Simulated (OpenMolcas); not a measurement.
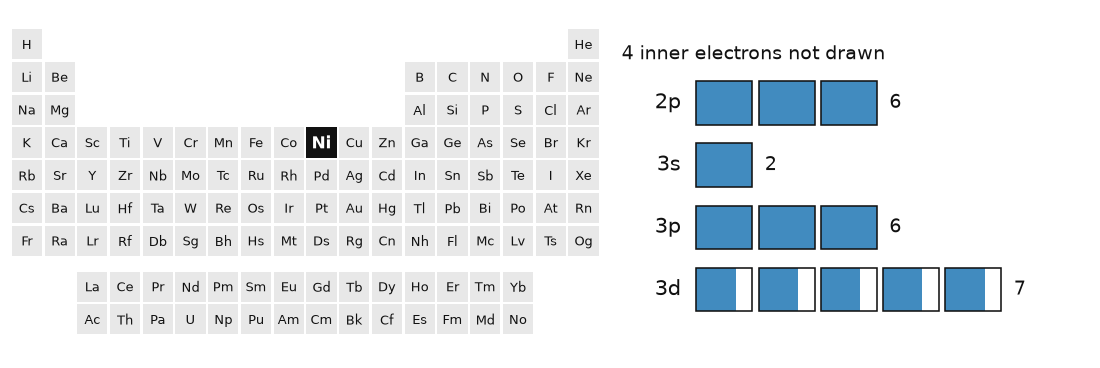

Figure 1. Left, the place of nickel in the periodic table; right, the outer shells of the leading configuration of the lowest level: a box for each of the 2l + 1 orbitals, shaded by the share of the shell that is filled, with the electron count at the right.

**Ni³⁺: multiconfigurational calculation**

- system: Ni³⁺, among 6 point charges of −1.6 e at 1.79 Å, trigonal prism (D3h), axial distortion 0.88, whose field is part of the energies.
- method: state-averaged SS-CASPT2, IPEA shift 0.25, imaginary shift 0.1 hartree, closed shells 3s 3p correlated, active space 7 electrons in the shell 3d, basis ANO-RCC-VDZP, DKH2 scalar Hamiltonian, spin-orbit coupling by RASSI with atomic mean-field integrals (OpenMolcas)

### Input
```
&GATEWAY
Coord
1

Ni 0.0 0.0 0.0
Basis=ANO-RCC-VDZP
Group=NoSym
NoMove
AngMom=0.0 0.0 0.0
AMFI
XField
6 Angstrom 0
1.225521 0.000000 1.304683 -1.600000
-0.612761 1.061333 1.304683 -1.600000
-0.612761 -1.061333 1.304683 -1.600000
1.225521 0.000000 -1.304683 -1.600000
-0.612761 1.061333 -1.304683 -1.600000
-0.612761 -1.061333 -1.304683 -1.600000
&SEWARD
&RASSCF
FileOrb=start.orb
Symmetry=1
Spin=4
nActEl=7 0 0
Inactive=9
Ras2=5
CIRoot=10 10 1
SDav=10
CIMx=300
Iter=120 100
PrWF=0.3
OrbListing=Nothing
MaxOrb=0
>>> COPY $Project.JobIph JOB001
&RASSCF
FileOrb=start.orb
Symmetry=1
Spin=2
nActEl=7 0 0
Inactive=9
Ras2=5
CIRoot=40 40 1
SDav=40
CIMx=300
Iter=120 100
PrWF=0.3
OrbListing=Nothing
MaxOrb=0
>>> COPY $Project.JobIph JOB002
&RASSI
NrOfJobIphs=2 10 40
1 2 3 4 5 6 7 8 9 10
1 2 3 4 5 6 7 8 9 10 11 12 13 14 15 16 17 18 19 20 21 22 23 24 25 26 27
28 29 30 31 32 33 34 35 36 37 38 39 40
IphNames
JOB001
JOB002
EJob
SpinOrbit
DIPRint=1.0
SOCoupling=1000.0
Subsets=2
Property=9
'ANGMOM' 1 'ANGMOM' 2 'ANGMOM' 3 'MLTPL  1' 1 'MLTPL  1' 2 'MLTPL  1' 3
'AMFI' 1 'AMFI' 2 'AMFI' 3
SOProperty=3
'ANGMOM' 1 'ANGMOM' 2 'ANGMOM' 3
>>> COPY JOB001 $Project.JobIph
&CASPT2
Multistate=10 1 2 3 4 5 6 7 8 9 10
NoMult
Frozen=5
IPEA=0.25
Imaginary=0.1
MaxIter=60
WThr=0.0 0.3 0.05
PrWF=0.5
NoMix
>>> COPY JOB002 $Project.JobIph
&CASPT2
Multistate=40 1 2 3 4 5 6 7 8 9 10 11 12 13 14 15 16 17 18 19 20 21 22
23 24 25 26 27 28 29 30 31 32 33 34 35 36 37 38 39 40
NoMult
Frozen=5
IPEA=0.25
Imaginary=0.1
MaxIter=60
WThr=0.0 0.3 0.05
PrWF=0.5
NoMix
```

The file start.orb holds starting orbitals from an earlier step. A driver script formed the levels outside the program, from RASSI's spin-orbit matrix and the CASPT2 energies (for multi-state variants, the effective Hamiltonian), averaged over the components of each term or state. The log and the time are those of the CASPT2 step.

Command:
```bash
OMP_NUM_THREADS=1 MOLCAS_MEM=1689 MOLCAS_PROJECT=a pymolcas a.inp > a.log  # once for each step of the input, in one work folder
```

### Log (extracts)
```
--- CASPT2 ---
Orbital specifications:
      -----------------------

      Symmetry species                           1
                                                 a
      Frozen orbitals                            5
      Inactive orbitals                          4
      Active orbitals                            5
      Secondary orbitals                        20
      Deleted orbitals                           0
      Number of basis functions                 34
Type of calculation                        SS-CASPT2
      Fock operator                              state-specific
      IPEA shift                                 0.25
      Real shift                                 0.00
      Imaginary shift                            0.10
      The input orbitals will be transformed to quasi-canonical
Reference energy:       -1525.4921726683
      E2 (Non-variational):      -0.3715336473
      Shift correction:          -0.0000865797
      E2 (Variational):          -0.3716202270
      Total energy:           -1525.8637928953
      Residual norm:              0.0000009152
      Reference weight:           0.95127
      Contributions to the CASPT2 correlation energy
      Active & Virtual Only:         -0.1491450912
      One Inactive Excited:          -0.1654066049
      Two Inactive Excited:          -0.0569819512
Reference energy:       -1525.4921726677
      E2 (Non-variational):      -0.3719238396
      Shift correction:          -0.0000870256
      E2 (Variational):          -0.3720108652
      Total energy:           -1525.8641835329
      Residual norm:              0.0000009347
      Reference weight:           0.95115
      Contributions to the CASPT2 correlation energy
      Active & Virtual Only:         -0.1492471985
      One Inactive Excited:          -0.1656333493
      Two Inactive Excited:          -0.0570432918
::    CASPT2 Root  1     Total energy:  -1525.86379290
::    CASPT2 Root  2     Total energy:  -1525.86418353
::    CASPT2 Root  3     Total energy:  -1525.86037424
::    CASPT2 Root  4     Total energy:  -1525.86036557
::    CASPT2 Root  5     Total energy:  -1525.85811685
::    CASPT2 Root  6     Total energy:  -1525.84833657
::    CASPT2 Root  7     Total energy:  -1525.84833686
::    CASPT2 Root  8     Total energy:  -1525.77765896
::    CASPT2 Root  9     Total energy:  -1525.74645437
::    CASPT2 Root 10     Total energy:  -1525.74645534
--- CASPT2 ---
Orbital specifications:
      -----------------------

      Symmetry species                           1
                                                 a
      Frozen orbitals                            5
      Inactive orbitals                          4
      Active orbitals                            5
      Secondary orbitals                        20
      Deleted orbitals                           0
      Number of basis functions                 34
Type of calculation                        SS-CASPT2
      Fock operator                              state-specific
      IPEA shift                                 0.25
      Real shift                                 0.00
      Imaginary shift                            0.10
      The input orbitals will be transformed to quasi-canonical
Reference energy:       -1525.3988662104
      E2 (Non-variational):      -0.3818780499
      Shift correction:          -0.0000936904
      E2 (Variational):          -0.3819717404
      Total energy:           -1525.7808379508
      Residual norm:              0.0000002646
      Reference weight:           0.94939
      Contributions to the CASPT2 correlation energy
      Active & Virtual Only:         -0.1539607876
      One Inactive Excited:          -0.1680500038
      Two Inactive Excited:          -0.0598672586
Reference energy:       -1525.3988661998
      E2 (Non-variational):      -0.3818780880
      Shift correction:          -0.0000936877
      E2 (Variational):          -0.3819717757
      Total energy:           -1525.7808379756
      Residual norm:              0.0000002646
      Reference weight:           0.94939
      Contributions to the CASPT2 correlation energy
      Active & Virtual Only:         -0.1539607320
      One Inactive Excited:          -0.1680500867
      Two Inactive Excited:          -0.0598672693
::    CASPT2 Root  1     Total energy:  -1525.78083795
::    CASPT2 Root  2     Total energy:  -1525.78083798
::    CASPT2 Root  3     Total energy:  -1525.77883329
::    CASPT2 Root  4     Total energy:  -1525.77078854
::    CASPT2 Root  5     Total energy:  -1525.77077184
::    CASPT2 Root  6     Total energy:  -1525.76619732
::    CASPT2 Root  7     Total energy:  -1525.76618551
::    CASPT2 Root  8     Total energy:  -1525.76584135
::    CASPT2 Root  9     Total energy:  -1525.76356538
::    CASPT2 Root 10     Total energy:  -1525.76355150
::    CASPT2 Root 11     Total energy:  -1525.75914687
::    CASPT2 Root 12     Total energy:  -1525.75914680
::    CASPT2 Root 13     Total energy:  -1525.75773583
::    CASPT2 Root 14     Total energy:  -1525.75764402
::    CASPT2 Root 15     Total energy:  -1525.75711669
::    CASPT2 Root 16     Total energy:  -1525.75711659
::    CASPT2 Root 17     Total energy:  -1525.73431692
::    CASPT2 Root 18     Total energy:  -1525.73427251
::    CASPT2 Root 19     Total energy:  -1525.72998326
::    CASPT2 Root 20     Total energy:  -1525.72996917
::    CASPT2 Root 21     Total energy:  -1525.74746678
::    CASPT2 Root 22     Total energy:  -1525.71871460
::    CASPT2 Root 23     Total energy:  -1525.71871231
::    CASPT2 Root 24     Total energy:  -1525.71533677
::    CASPT2 Root 25     Total energy:  -1525.69861640
::    CASPT2 Root 26     Total energy:  -1525.69848963
::    CASPT2 Root 27     Total energy:  -1525.69829813
::    CASPT2 Root 28     Total energy:  -1525.69829870
::    CASPT2 Root 29     Total energy:  -1525.65326908
::    CASPT2 Root 30     Total energy:  -1525.65326652
```

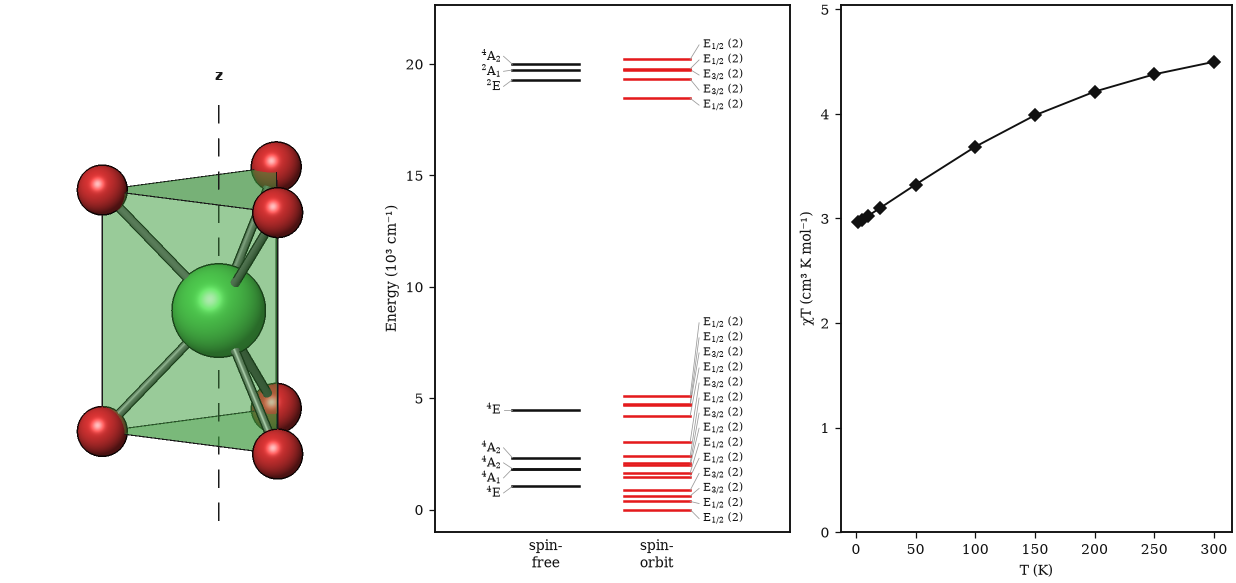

Figure 2. Ni³⁺ (3d⁷) among 6 point charges of −1.6 e at 1.79 Å, arranged as: trigonal prism (D3h), axial distortion 0.88, with its levels and susceptibility. Labels give the representation in O, Td, D4 or D3 as the site allows (double group for half-integer spin) where it could be assigned and, in brackets, the degeneracy; spin-free states, where drawn, share the zero of the spin-orbit levels. Powder susceptibility by Van Vleck's formula. The ground level is E₁/₂, a Kramers doublet, 100 % from states of spin multiplicity 4. Its principal g values are 0.00, 0.00 and 9.71, easy-axis. The next level lies at 365 cm⁻¹ (E₁/₂). The lowest spin-free state is ⁴E, from the free-ion F term; of the same spin there follow at 793 cm⁻¹ (⁴A₁), 795 cm⁻¹ (⁴A₂) and 1,290 cm⁻¹ (⁴A₂) above it. χT is 2.96 cm³ K mol⁻¹ at 2 K and 4.50 at 300 K, an effective moment of 6.00 μB.

### Summary

| quantity | value |
| --- | --- |
| outcome | converged |
| energy of the lowest spin-free term | −1525.86399 hartree |
| energy of the lowest spin-orbit level | −1525.86873 hartree |
| CASPT2 correlation energy | −0.3718 hartree |
| largest spread among components of a term | 85.7 cm⁻¹ |
| lowest reference weight | 0.944 |
| hardware | 1 CPU thread, shared host |
| wall time | 2.8 s |

### Remarks

The components of ⁴E, which symmetry makes degenerate, are split by 86 cm⁻¹ in CASPT2. This is an artefact; the levels of such states rest on averages and are uncertain by about as much. Caveats: point charges lack covalency, field too small at true ligand charges; small active space favours high spin, ground spin may be wrong.
